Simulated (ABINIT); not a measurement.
Two runs on Mg2Si (Fm-3m).

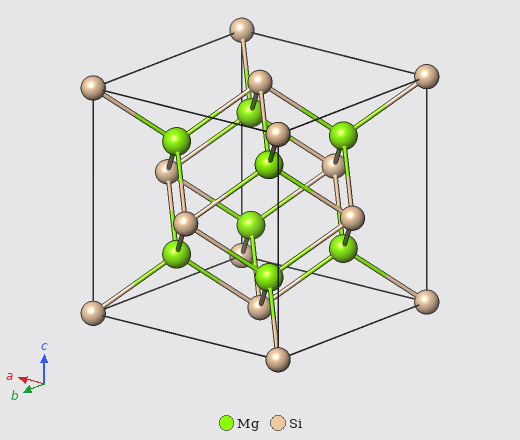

The structure (magnesium green, silicon light orange). Some periodic images of atoms are drawn too.

```
Mg Si
1.0
     0.00000    3.17500    3.17500
     3.17500    0.00000    3.17500
     3.17500    3.17500    0.00000
Mg Si
2 1
Direct
  0.25000 0.25000 0.25000
  0.75000 0.75000 0.75000
  0.00000 0.00000 0.00000
```

The cell and positions come from the Crystallography Open Database and are kept as given unless a step says otherwise.

The first (ABINIT, G0W0 on PBE, norm-conserving files, 4×4×4 mesh, 246 bands, screening to 195.9 eV, Godby-Needs plasmon pole) moved the gap on the mesh from 0.20 eV to 0.65 eV.

Q: What gap does the second give (ABINIT, evGW on PBE, norm-conserving files, 4×4×4 mesh, 246 bands, screening to 195.9 eV, Godby-Needs plasmon pole, carried to self-consistency)?

0.79 eV, that is +0.14 eV from the first. Updating W too weakens the screening and widens the gap further.

The 4×4×4 mesh is coarse for this cell, which bears on the long-range parts of exchange and screening.

In the updated screening the q = 0 part is built from Kohn-Sham bands under a rigid shift, the other q from the quasiparticle levels.

Measured cost of this study's runs, whether or not they are used above (ABINIT, PBE, Mg2Si, 3 atoms, cutoff 38 Ha), all on 4 MPI ranks of Arm Neoverse V1, shared host:

| run | k-mesh | bands | screening cutoff | frequencies | runs | wall time |
| --- | --- | --- | --- | --- | --- | --- |
| SCF | 6×6×6 | – | – | – | 1 | 12 s |
| states at fixed density | 4×4×4 | 254 | – | – | 1 | 2.5 min |
| screening | 4×4×4 | 246 | 7.2 Ha | plasmon pole | 1 | 2.6 min |
| G0W0 self-energy | 4×4×4 | 246 | 7.2 Ha | plasmon pole | 1 | 58 s |
| screening, one cycle | 4×4×4 | 246 | 7.2 Ha | plasmon pole | 4 | 19 s to 2.4 min each |
| evGW self-energy, one cycle | 4×4×4 | 246 | 7.2 Ha | plasmon pole | 2 | 10 min each |

Each time is that of one step. Some steps read the files of earlier runs, which need not all be listed here.

[Paths, hosts, dates, memory and timing lines, banners, echoed tables and standing remarks are left out of the program output.]

[Logs are printed without paths, hosts, clocks, repeated set-up lines and the standing remarks that a program may print on its own settings, such as how far it seeks lower states.]

[Runs of the session that timed out or met a known fault of the program may be left out.]

[Hosts, paths, dates, database ids (printed as entryN), source tags and the programs' standing remarks are cut or masked in the printed files.]

[G0W0 gaps are taken among the corrected bands and points alone; a level outside them can change the order at an edge.]

[Where the unnamed code stands beside ABINIT at settings called matched, ABINIT's density can come from a denser mesh and the files from another edition; pairs whose starting gaps differed by over 0.03 eV were left out, so agreement reads better than it is.]
